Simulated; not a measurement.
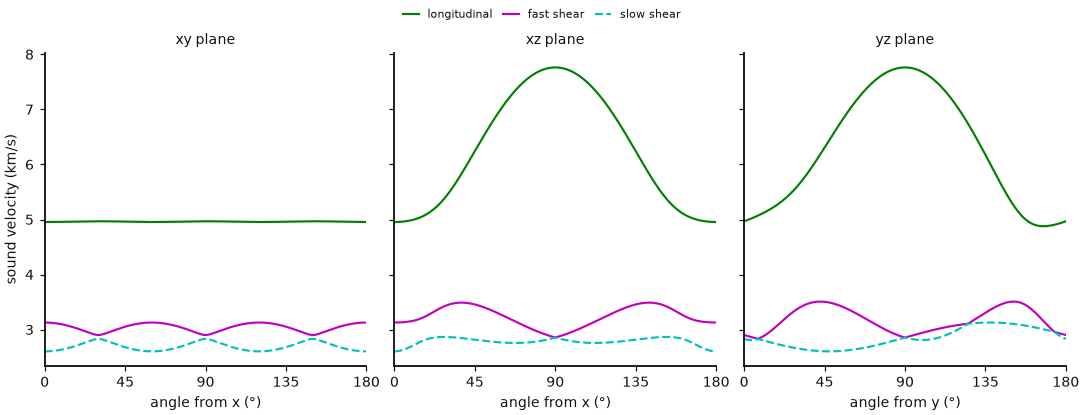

Sound velocities against the direction of travel in the xy, xz and yz planes, from the elastic constants and the density for GeCN₂, space group R-3m (No. 166).

Along x the longitudinal wave runs at 4.95 km/s and the transverse ones at 3.13 and 2.60 km/s; along y the longitudinal wave runs at 4.97 km/s and the transverse ones at 2.90 and 2.83 km/s; along z the longitudinal wave runs at 7.76 km/s and the transverse ones at 2.86 and 2.86 km/s; along x + y they run at 4.96, 3.05 and 2.68 km/s (density 3.41 g/cm³). Over all directions E runs from 60 to 173 GPa, a ratio of 2.9, a strong anisotropy. E is 69 GPa along x, 69 GPa along y and 173 GPa along z, and 63 GPa along the body diagonal x + y + z. The Hill averages are K = 60 GPa and G = 32 GPa; K/G = 1.87.

Method: plane-wave DFT, no spin polarisation; elastic constants in Voigt order on the axes of the given cell. Level: PBEsol.

k mesh 8×8×8; occupations fixed; potentials built-in PAW; wave cutoff 420 eV; density cutoff 1680 eV; program settings xc grid level 2, xc grid task forces.

The given structure:
```
CELL_PARAMETERS angstrom
1.79379 1.03565 4.92196
-1.79379 1.03565 4.92196
0.00000 -2.07129 4.92196
ATOMIC_POSITIONS crystal
Ge 0.00000 0.00000 0.00000
N 0.58390 0.58390 0.58390
N 0.41610 0.41610 0.41610
C 0.50000 0.50000 0.50000
```

Keep in mind: cell stressed by over 3 GPa.

The PBEsol elastic-constant run behind this (4 atoms in its input) took 83 s on 2 threads of Arm Neoverse V2, with a peak memory of 0.45 GiB. Launch command: `dft run input.yaml --threads 2 --pin off --max-ram 5632MiB --backend cpu --events-out ev --progress --plain --runs-dir out`. The host was shared, so the time is rough. The program was a development build.
